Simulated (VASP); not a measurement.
# The band structure of CdCl₂ under strain

CdCl₂ in the trigonal space group R3̄m; a = 3.850 Å and c = 17.460 Å. Calculated in VASP with the PBEsol functional (8 × 8 × 8 k-points). Changes of the cell edges count from the unstrained cell. Each panel has its zero at its own valence-band top.

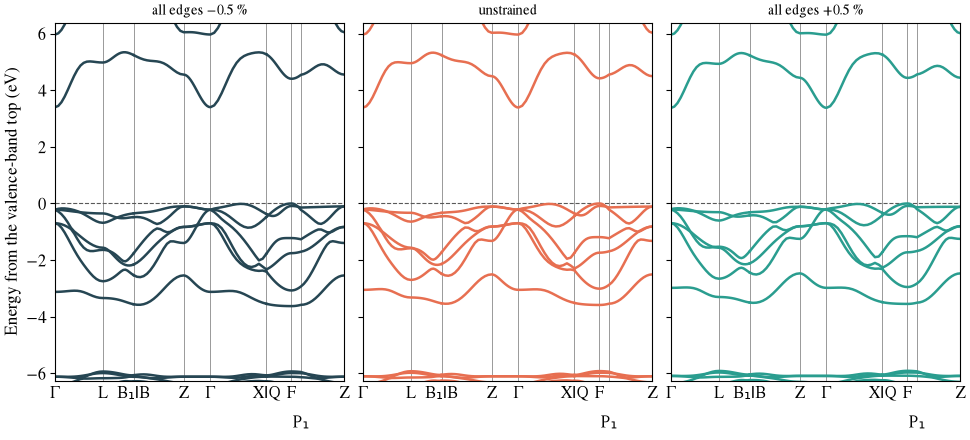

```
            cell  gap on the path (eV)  smallest vertical gap (eV)  valence top  conduction bottom
all edges −0.5 %                  3.40                        3.62            F                  Γ
      unstrained                  3.39                        3.60            F                  Γ
all edges +0.5 %                  3.38                        3.58            F                  Γ
```

The gap on this path is largest at all edges −0.5 %, 3.40 eV, and smallest at all edges +0.5 %, 3.38 eV. Gaps from PBEsol tend to fall short of measured ones, often by a third or more. The run leaves out spin–orbit coupling, which splits some of these bands by up to a few tenths of an eV.

Wall times of the underlying runs (VASP, SCF and bands, PBEsol, CdCl2, 3 atoms, k-mesh 8×8×8, cutoff 400 eV): 3 runs, 47 to 56 s each, on 4 MPI ranks of AMD EPYC 9R45 (Zen 5), shared host.
